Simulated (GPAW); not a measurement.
KClO3 (R3m), O K edge of atom 3, with 1 Cl at 1.51 Å (terminal, site symmetry m). Method: GPAW, LDA, full core hole (charged cell), 20-atom cell with 7.4 Å between holes, 2×2×2 k points, dipole transitions, Gaussian full width 0.9 eV up to 4 eV, rising linearly to 3.5 eV at 25 eV.

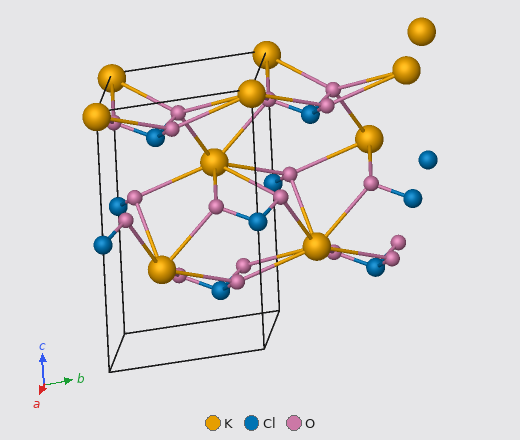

The structure (potassium orange, chlorine blue, oxygen pink). Bonds to atoms that aren't drawn are left out. 1×2×1 conventional cells are drawn. Some periodic images of atoms are drawn too.

```xyz
5
Lattice="2.9120 1.6812 3.0349 -2.9120 1.6812 3.0349 0.0000 -3.3625 3.0349" Properties=species:S:1:pos:R:3 pbc="T T T"
K     0.0000    0.0000    8.9359
Cl    0.0000    0.0000    4.4534
O     0.0000   -1.3992    5.0208
O    -1.2117    0.6996    5.0208
O     1.2117    0.6996    5.0208
```

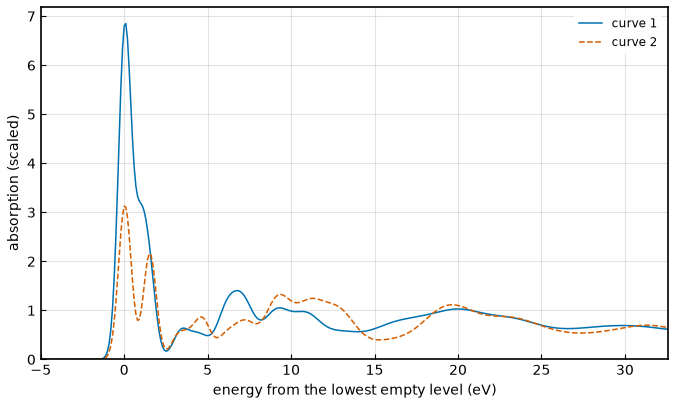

Energy from the lowest empty level; a common scale on which the isotropic spectrum has a mean of 1 over the first 20 eV.

The curves are for the electric vector along different Cartesian axes of the cell as given, averaged over the symmetry-equivalent atoms. Which is which?

Curve 1: along x (⊥ c) (the other in-plane axis gives the same curve within 3 %), main maxima 0.1 eV (6.85), 6.8 eV (1.40) and 9.3 eV (1.05). Curve 2: along z (c), main maxima 0.0 eV (3.12), 1.5 eV (2.16) and 9.4 eV (1.32). A K edge sees empty p states on the absorber. Each direction probes the empty orbitals that point along it. The mesh is coarse (0.46 Å⁻¹ between points), so small maxima may be mesh ripples. The structure is a computed Materials Project entry and may be a hypothetical form.

Wall times in the study that this comes from, which may hold more runs than are used here (GPAW, KClO3, cutoff 500 eV), all on 4 MPI ranks of Arm Neoverse V2, shared host:

| run | level | atoms | k-mesh | spectrum's k-mesh | empty bands | core hole | wall time |
| --- | --- | --- | --- | --- | --- | --- | --- |
| SCF | LDA | 5 | 6×6×6 | – | – | – | 13 s |
| core-level spectrum | LDA | 5 | 6×6×6 | 4×4×4 | 56 | – | 25 s |
| SCF | LDA | 20 | 2×2×2 | – | – | – | 30 s |
| core-level spectrum | LDA | 20 | 2×2×2 | 2×2×2 | 214 | FCH | 3.2 min |
| SCF | LDA, spin-polarised | 20 | 2×2×2 | – | – | XCH | 68 s |
| core-level spectrum (altered settings) | LDA | 20 | 2×2×2 | 2×2×2 | 214 | FCH | 3.2 min |

[Banner, clock and machine lines of the logs are left out without a mark of their own.]

[Logs are printed without paths, hosts, clocks, repeated set-up lines and the standing remarks that a program may print on its own settings, such as how far it seeks lower states.]

[Hosts, paths, dates, database ids (printed as entryN), source tags and the programs' standing remarks are cut or masked in the printed files.]

[Lists of maxima count a maximum above −3 eV only where it reaches 4 % of the highest in the window and stands out from its surroundings by 2 % of it (1.5 % where it reaches 55 %); shoulders and weaker maxima are passed over, and of the rest the first, up to two pre-edge ones and the few strongest are named.]
